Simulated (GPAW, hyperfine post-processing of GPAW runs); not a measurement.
# Reading the 23Na spectrum of NaMnCl3

Calculated values: DFT, revPBE+U, plane-wave PAW, GPAW setups, collinear spin, scalar-relativistic (GPAW), contact and point-dipole shifts scaled to 330 K with Θ = 0 K (a pure Curie law); spin-only moments, above the ordering temperature.

```cif
data_structure
_symmetry_space_group_name_H-M 'P 1'
_symmetry_Int_Tables_number 1
_cell_length_a 7.2823
_cell_length_b 7.2823
_cell_length_c 7.2823
_cell_angle_alpha 53.813
_cell_angle_beta 53.813
_cell_angle_gamma 53.813
_cell_volume 233.59
loop_
_atom_site_label
_atom_site_type_symbol
_atom_site_fract_x
_atom_site_fract_y
_atom_site_fract_z
_atom_site_occupancy
Mn1 Mn 0.65930 0.65930 0.65930 1
Mn2 Mn 0.34070 0.34070 0.34070 1
Cl3 Cl 0.28310 0.93280 0.55100 1
Cl4 Cl 0.93280 0.55100 0.28310 1
Cl5 Cl 0.55100 0.28310 0.93280 1
Cl6 Cl 0.71690 0.06720 0.44900 1
Cl7 Cl 0.06720 0.44900 0.71690 1
Cl8 Cl 0.44900 0.71690 0.06720 1
Na9 Na 0.85510 0.85510 0.85510 1
Na10 Na 0.14490 0.14490 0.14490 1
```

23Na MAS at 11.7 T (131.8 MHz), 30 kHz, 330 K; contact and dipolar shift alone, no orbital or quadrupolar part; lines under 1.5 % of the strongest are left out. NMR lines, with heights relative to the strongest:

```
position (ppm)  intensity
        1244.4        6.8
        1471.9         46
        1699.5        100
        1927.0         47
        2154.5         18
        2382.1         47
        2609.6         19
        2837.2        8.7
        3064.7        2.1
```

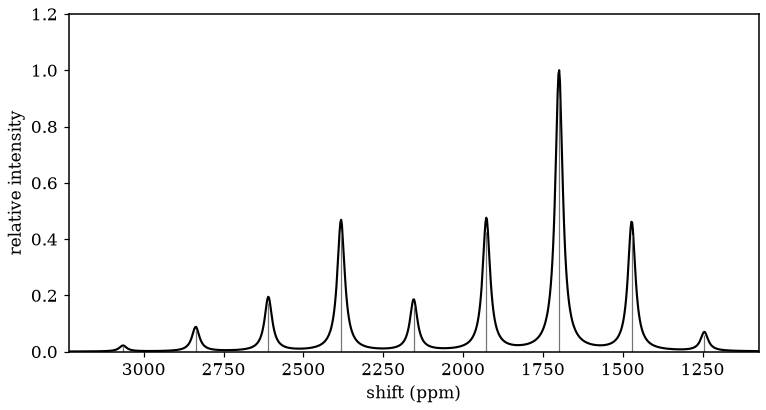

The NMR spectrum, broadened with Lorentzians of width 28 ppm; bars mark the lines.

Q: Find the isotropic shifts among the lines and assign them to the Na sites.

Sidebands are spaced by 228 ppm (the spinning rate over the resonance of 131.8 MHz). An isotropic line need not be the tallest: it is the area-weighted centre of its own family of sidebands, and the one that stays put when the rate is changed. Isotropic shifts: 1927 ppm for atom 9 and the 1 atom equivalent to it (10 Mn through links of 83° (3), 122 to 127° (6) and 139° (3)), reduced anisotropy 917 ppm.

Run time: 1.9 min on 4 MPI ranks of Arm Neoverse V1, shared host (GPAW, SCF, revPBE+U, spin-polarised, NaMnCl3, 10 atoms, k-mesh 4×4×4, cutoff 500 eV).

[Logs are printed without paths, hosts, clocks, repeated set-up lines and the standing remarks that a program may print on its own settings, such as how far it seeks lower states.]

[Hosts, paths, dates, database ids (printed as entryN), source tags and the programs' standing remarks are cut or masked in the printed files.]
